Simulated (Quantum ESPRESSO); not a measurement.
# MgS (Niningerite) (Fm-3m) in Quantum ESPRESSO: notebook, part 2 of 2

Quantum ESPRESSO 7.5.

## 3. Phonons, LDA

The input, pw.in:

```
&CONTROL
  calculation = 'scf'
  prefix = 'pwscf'
  outdir = './tmp'
  pseudo_dir = './pseudo'
  tprnfor = .true.
  tstress = .true.
  disk_io = 'low'
/
&SYSTEM
  ibrav = 0
  nat = 2
  ntyp = 2
  ecutwfc = 84
  nbnd = 14
  occupations = 'smearing'
  smearing = 'fd'
  degauss = 0.00367493
/
&ELECTRONS
  conv_thr = 4d-10
  electron_maxstep = 120
  mixing_beta = 0.5
/
ATOMIC_SPECIES
S     32.0600 S.upf
Mg    24.3050 Mg.upf
CELL_PARAMETERS angstrom
   0.0000000000    2.6016500000    2.6016500000
   2.6016500000    0.0000000000    2.6016500000
   2.6016500000    2.6016500000    0.0000000000
ATOMIC_POSITIONS crystal
S      0.5000000000    0.5000000000    0.5000000000
Mg     0.0000000000    0.0000000000    0.0000000000
K_POINTS automatic
6 6 6 1 1 1
```

The input, relax.in:

```
&CONTROL
  calculation = 'vc-relax'
  prefix = 'pwscf'
  outdir = './tmp'
  pseudo_dir = './pseudo'
  tprnfor = .true.
  tstress = .true.
  disk_io = 'low'
  nstep = 40
  forc_conv_thr = 0.0001
  etot_conv_thr = 1d-06
/
&SYSTEM
  ibrav = 0
  nat = 2
  ntyp = 2
  ecutwfc = 84
  nbnd = 14
  occupations = 'smearing'
  smearing = 'fd'
  degauss = 0.00367493
/
&ELECTRONS
  conv_thr = 4d-10
  electron_maxstep = 120
  mixing_beta = 0.5
/
&IONS
  ion_dynamics = 'bfgs'
/
&CELL
  cell_dynamics = 'bfgs'
  press = 0
  press_conv_thr = 0.2
/
ATOMIC_SPECIES
S     32.0600 S.upf
Mg    24.3050 Mg.upf
CELL_PARAMETERS angstrom
   0.0000000000    2.6016500000    2.6016500000
   2.6016500000    0.0000000000    2.6016500000
   2.6016500000    2.6016500000    0.0000000000
ATOMIC_POSITIONS crystal
S      0.5000000000    0.5000000000    0.5000000000
Mg     0.0000000000    0.0000000000    0.0000000000
K_POINTS automatic
6 6 6 1 1 1
```

The input, scf2.in:

```
&CONTROL
  calculation = 'scf'
  prefix = 'pwscf'
  outdir = './tmp'
  pseudo_dir = './pseudo'
  tprnfor = .true.
  tstress = .true.
  disk_io = 'low'
/
&SYSTEM
  ibrav = 0
  nat = 2
  ntyp = 2
  ecutwfc = 84
  nbnd = 14
  occupations = 'fixed'
/
&ELECTRONS
  conv_thr = 1d-13
  electron_maxstep = 120
  mixing_beta = 0.5
  startingpot = 'file'
  startingwfc = 'file'
/
ATOMIC_SPECIES
S     32.0600 S.upf
Mg    24.3050 Mg.upf
CELL_PARAMETERS angstrom
   0.0000000000    2.5658121063    2.5658121063
   2.5658121063    0.0000000000    2.5658121063
   2.5658121063    2.5658121063    0.0000000000
ATOMIC_POSITIONS crystal
S      0.5000000000    0.5000000000    0.5000000000
Mg     0.0000000000    0.0000000000    0.0000000000
K_POINTS automatic
6 6 6 1 1 1
```

The input, ph.in:

```
phonons of MgS
&INPUTPH
  prefix = 'pwscf'
  outdir = './tmp'
  tr2_ph = 1d-18
  fildyn = 'dyn'
  niter_ph = 90
  alpha_mix(1) = 0.7
/
0.1767766953 0.7071067812 0.1767766953
```

Potentials or basis: PseudoDojo 0.4.1 SR LDA standard.

Started as:

```bash
$ OMP_NUM_THREADS=1 mpirun -n 4 pw.x -nk 4 -in pw.in > pw.out
$ OMP_NUM_THREADS=1 mpirun -n 4 pw.x -nk 4 -in relax.in > relax.out
$ OMP_NUM_THREADS=1 mpirun -n 4 pw.x -nk 4 -in scf2.in > scf2.out
$ OMP_NUM_THREADS=1 mpirun -n 4 ph.x -nk 4 -in ph.in > ph.out
```

pw.out:

```text
This program is part of the open-source Quantum ESPRESSO suite
     for quantum simulation of materials; please cite
[... 6 lines left out ...]
     using ibrav=0 with symmetry is DISCOURAGED, use correct ibrav instead

     K-points division:     npool     =       4
     Subspace diagonalization in iterative solution of the eigenvalue problem:
     a serial algorithm will be used

     G-vector sticks info
     --------------------
     sticks:   dense  smooth     PW     G-vecs:    dense   smooth      PW
     Sum        1123    1123    337                24693    24693    4015

     Using Slab Decomposition

     bravais-lattice index     =            0
     lattice parameter (alat)  =       6.9528  a.u.
     unit-cell volume          =     237.6694 (a.u.)^3
     number of atoms/cell      =            2
[... 236 lines left out ...]
   -67.8873 -35.3055 -35.3023 -35.3020  -4.8076   2.0327   4.2114   4.5264
     9.0346  10.7534  17.3853  17.6525  18.9829  20.2260

          k =-0.5303 0.1768-0.0589 (  3092 PWs)   bands (ev):

   -67.8874 -35.3048 -35.3023 -35.3016  -5.0117   2.3252   4.0387   4.6544
    10.2774  11.9736  14.6468  16.3061  18.3232  20.8044

          k =-0.4125 0.0589 0.0589 (  3094 PWs)   bands (ev):
[... 51 lines left out ...]
   -67.8874 -35.3057 -35.3017 -35.3008  -5.0350   1.6172   4.3892   5.3633
    11.2739  12.4543  13.6338  15.9725  18.5851  18.8366

     the Fermi energy is     7.3608 ev

!    total energy              =    -140.89780552 Ry
     estimated scf accuracy    <          8.6E-11 Ry
     smearing contrib. (-TS)   =      -0.00000000 Ry
     internal energy E=F+TS    =    -140.89780552 Ry

     The total energy is F=E-TS. E is the sum of the following terms:
     one-electron contribution =     -86.59382667 Ry
     hartree contribution      =      44.24807112 Ry
     xc contribution           =     -21.83857345 Ry
     ewald contribution        =     -76.71347653 Ry

     convergence has been achieved in   8 iterations

     Forces acting on atoms (cartesian axes, Ry/au):

     atom    1 type  1   force =    -0.00000000    0.00000000   -0.00000000
     atom    2 type  2   force =    -0.00000000   -0.00000000   -0.00000000

     Total force =     0.000000     Total SCF correction =     0.000000

     Computing stress (Cartesian axis) and pressure

          total   stress  (Ry/bohr**3)                   (kbar)     P=      -31.84
  -0.00021643   0.00000000   0.00000000          -31.84        0.00        0.00
   0.00000000  -0.00021643   0.00000000            0.00      -31.84        0.00
   0.00000000   0.00000000  -0.00021643            0.00        0.00      -31.84

=------------------------------------------------------------------------------=
   JOB DONE.
=------------------------------------------------------------------------------=
```

relax.out:

```text
This program is part of the open-source Quantum ESPRESSO suite
     for quantum simulation of materials; please cite
[... 6 lines left out ...]
     using ibrav=0 with symmetry is DISCOURAGED, use correct ibrav instead

     K-points division:     npool     =       4
[... 1440 lines left out ...]
  -0.00000073   0.00000000  -0.00000000           -0.11        0.00       -0.00
   0.00000000  -0.00000073   0.00000000            0.00       -0.11        0.00
  -0.00000000  -0.00000000  -0.00000073           -0.00       -0.00       -0.11

=------------------------------------------------------------------------------=
   JOB DONE.
=------------------------------------------------------------------------------=
```

It took 10 min on 4 MPI ranks of Arm Neoverse V2, shared host; peak memory 0.36 GiB.

What came out:

* Free energy: -1917.0270 eV
* Relaxed volume: 16.89 Å³/atom
* Relaxed cell: a = 3.629 Å, b = 3.629 Å, c = 3.629 Å, α = 60.00°, β = 60.00°, γ = 60.00°
* Space group after relaxing: Fm-3m (No. 225)
* Pressure after relaxing: 0.0 GPa
* Highest phonon frequency at the q point run: 305 cm⁻¹

The path:
```csv
step,energy change (eV),largest force (eV/Å),pressure (GPa),volume (Å³)
1,0.0000,0.0000,-3.18,35.22
2,-0.0092,0.0000,-2.00,34.65
3,-0.0147,0.0000,-0.06,33.81
4,-0.0147,0.0000,0.00,33.78
```

Final structure:
```cif
data_structure
_symmetry_space_group_name_H-M 'P 1'
_symmetry_Int_Tables_number 1
_cell_length_a 3.6286
_cell_length_b 3.6286
_cell_length_c 3.6286
_cell_angle_alpha 60.000
_cell_angle_beta 60.000
_cell_angle_gamma 60.000
_cell_volume 33.78
loop_
_atom_site_label
_atom_site_type_symbol
_atom_site_fract_x
_atom_site_fract_y
_atom_site_fract_z
_atom_site_occupancy
S1 S 0.50000 0.50000 0.50000 1
Mg1 Mg 0.00000 0.00000 0.00000 1
```

Phonon frequencies in cm⁻¹ (negative: imaginary):
| q point | frequencies |
| --- | --- |
| (0.625, 0.250, 0.625) | 155 180 213 255 295 305 |

Phonon modes at q = (0.625, 0.250, 0.625) in reciprocal lattice units:
```
mode  symmetry  cm⁻¹
   1       B_1   155
   2       B_2   180
   3       A_1   213
   4       B_1   255
   5       A_1   295
   6       B_2   305
```

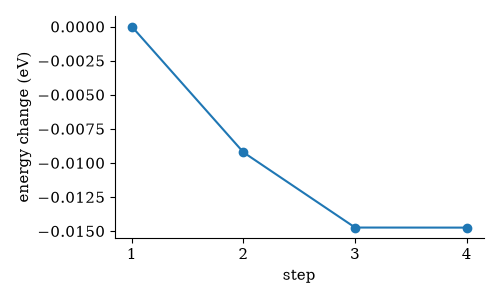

Energy along the run.
